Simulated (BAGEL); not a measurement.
# HOF (hypofluorous acid): PBE0/aug-cc-pVTZ (density fitting with cc-pvqz-jkfit)

What is the energy change on altering one bond length of HOF (hypofluorous acid) at PBE0/aug-cc-pVTZ (density fitting with cc-pvqz-jkfit)? 

Program for the calculation: BAGEL 1.2.2.

7 further runs of the same task are left out: 7 set aside as unsound or not needed.

**What was measured.**

NIST CCCBDB; in doubt, as an older value, an estimate or one at odds with other calculations quotes, for the gas: dipole moment 2.23 D.

How close the calculation comes is told below.

## (1) Starting point

The species is HOF (3 atoms), meant as a singlet with charge 0. As SMILES, `OF`. Geometry: relaxed at PBE0-D4/def2-TZVP.

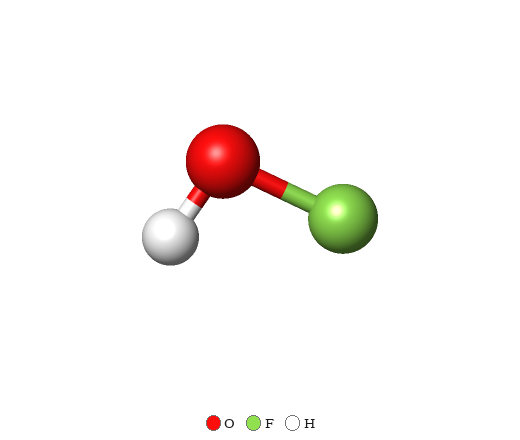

Viewed from a chosen angle; oxygen red, fluorine green, hydrogen white.

## (2) A single-point energy at PBE0/aug-cc-pVTZ (density fitting with cc-pvqz-jkfit)

input.json reads:

```json
{ "bagel": [

{
  "title": "molecule",
  "basis": "aug-cc-pvtz.json",
  "df_basis": "cc-pvqz-jkfit",
  "angstrom": true,
  "geometry": [
    { "atom": "O", "xyz": [       0.430590,      -0.210340,       0.216330 ] },
    { "atom": "F", "xyz": [      -0.221910,       1.014620,      -0.010980 ] },
    { "atom": "H", "xyz": [      -0.208690,      -0.804280,      -0.205350 ] }
  ]
},

{ "title": "ks", "xc_func": "pbe0" },

{ "title": "print", "file": "orbitals.molden", "orbitals": true }

]}
```

The basis set aug-cc-pVTZ is read from a file made from the Basis Set Exchange's data (not shown).

Launch:

```
$ BAGEL_NUM_THREADS=1 BAGEL input.json > input.out
```

The log of the run:

```text
* using 1 threads per process

  ===============================================================
  ===============================================================

  *** Geometry ***

  { "atom" : "O", "xyz" : [      0.813697,     -0.397485,      0.408804 ] },
  { "atom" : "F", "xyz" : [     -0.419349,      1.917354,     -0.020749 ] },
  { "atom" : "H", "xyz" : [     -0.394367,     -1.519869,     -0.388055 ] },

  Number of auxiliary basis functions:      263

  Since a DF basis is specified, we compute 2- and 3-index integrals:
    o Being stored without compression. Storage requirement is 0.028 GB

  Number of basis functions:      115
  Number of electrons      :       18

    * METHOD: MOLECULE                             0.08

  *** Kohn-Sham DFT ***

    * Removing 3189 points whose weight is below 1.00e-10
    * Grid points: 41529

  === Nuclear Repulsion ===
    34.0627011079

       - DIIS with orbital gradients will be used.

  === KS iteration (pbe0 / aug-cc-pvtz.json) ===
      0       -151.48214981          0.12254001           0.14
      1       -143.65423579          0.17127416           0.14
      2       -163.48573349          0.13481651           0.14
      3       -174.83246645          0.03765399           0.14
      4       -174.61673235          0.04491748           0.15
      5       -175.34563399          0.01597579           0.14
      6       -175.42271104          0.00593476           0.14
      7       -175.43396337          0.00169283           0.14
      8       -175.43512391          0.00013357           0.14
      9       -175.43513051          0.00004235           0.15
     10       -175.43513101          0.00000461           0.14
     11       -175.43513102          0.00000128           0.14
     12       -175.43513102          0.00000035           0.14
     13       -175.43513102          0.00000013           0.14
     14       -175.43513102          0.00000003           0.14
     15       -175.43513102          0.00000000           0.14
    * SCF iteration converged.

    * Permanent dipole moment:
           (    0.332797,     0.618794,     0.253855) a.u.

    * METHOD: KS                                   2.46

    * METHOD: PRINT                                0.02

  ===============================================================
```

It took 2.7 s on 1 thread of Arm Neoverse V2, shared host; peak memory 0.25 GiB.

## (3) The distorted shape, same level

input.json reads:

```json
{ "bagel" : [

{
  "title" : "molecule",
  "basis" : "aug-cc-pvtz.json",
  "df_basis" : "cc-pvqz-jkfit",
  "angstrom" : true,
  "geometry" : [
    { "atom" : "O", "xyz" : [    0.526465,   -0.121265,    0.279571 ] },
    { "atom" : "F", "xyz" : [   -0.126035,    1.103695,    0.052261 ] },
    { "atom" : "H", "xyz" : [   -0.208690,   -0.804280,   -0.205350 ] }
  ]
},
{
  "title" : "ks",
  "xc_func" : "pbe0"
},
{
  "title" : "print",
  "file" : "orbitals.molden",
  "orbitals" : true
}

]}
```

The basis set aug-cc-pVTZ is read from a file made from the Basis Set Exchange's data (not shown).

Launch:

```
$ BAGEL_NUM_THREADS=1 BAGEL input.json > input.out
```

The log of the run:

```text
* using 1 threads per process

  ===============================================================
  ===============================================================

  *** Geometry ***

  { "atom" : "O", "xyz" : [      0.994875,     -0.229158,      0.528313 ] },
  { "atom" : "F", "xyz" : [     -0.238172,      2.085681,      0.098759 ] },
  { "atom" : "H", "xyz" : [     -0.394367,     -1.519869,     -0.388055 ] },

  Number of auxiliary basis functions:      263

  Since a DF basis is specified, we compute 2- and 3-index integrals:
    o Being stored without compression. Storage requirement is 0.028 GB

  Number of basis functions:      115
  Number of electrons      :       18

    * METHOD: MOLECULE                             0.09

  *** Kohn-Sham DFT ***

    * Removing 3011 points whose weight is below 1.00e-10
    * Grid points: 41707

  === Nuclear Repulsion ===
    33.3609564735

       - DIIS with orbital gradients will be used.

  === KS iteration (pbe0 / aug-cc-pvtz.json) ===
      0       -151.42391379          0.11980304           0.15
      1       -142.92443945          0.16412819           0.15
      2       -163.37615393          0.12960350           0.15
      3       -174.76201358          0.03647262           0.15
      4       -174.58636031          0.04440745           0.16
      5       -175.33906768          0.01494849           0.16
      6       -175.40973975          0.00545358           0.15
      7       -175.41982223          0.00151751           0.15
      8       -175.42082189          0.00017741           0.15
      9       -175.42083280          0.00005852           0.16
     10       -175.42083372          0.00000779           0.15
     11       -175.42083375          0.00000159           0.15
     12       -175.42083375          0.00000068           0.15
     13       -175.42083375          0.00000018           0.15
     14       -175.42083375          0.00000004           0.15
     15       -175.42083375          0.00000001           0.15
    * SCF iteration converged.

    * Permanent dipole moment:
           (    0.362237,     0.658335,     0.274630) a.u.

    * METHOD: KS                                   2.62

    * METHOD: PRINT                                0.02

  ===============================================================
```

It took 2.9 s on 1 thread of Arm Neoverse V2, shared host; peak memory 0.25 GiB.

## (4) What came out

Level: PBE0/aug-cc-pVTZ (density fitting with cc-pvqz-jkfit).

| quantity | value |
| --- | --- |
| first shape: total energy | -175.43513 Eh |
| first shape: dipole moment | 1.90 D |
| first shape: HOMO energy | -9.26 eV |
| first shape: LUMO energy | -1.21 eV |
| first shape: HOMO–LUMO gap | 8.05 eV |
| distorted shape: total energy | -175.42083 Eh |
| distorted shape: dipole moment | 2.03 D |
| distorted shape: HOMO energy | -9.10 eV |
| distorted shape: LUMO energy | -1.20 eV |
| distorted shape: HOMO–LUMO gap | 7.90 eV |
| energy change with the O1–H3 bond stretched from 0.969 to 1.115 Å | 0.389 eV |

With the O1–H3 bond stretched from 0.969 to 1.115 Å the energy rises by 0.39 eV (9.0 kcal/mol). The measured dipole moment is 2.23 D (NIST CCCBDB; in doubt, as an older value, an estimate or one at odds with other calculations); the computed value is 0.33 D (15 %) too low.
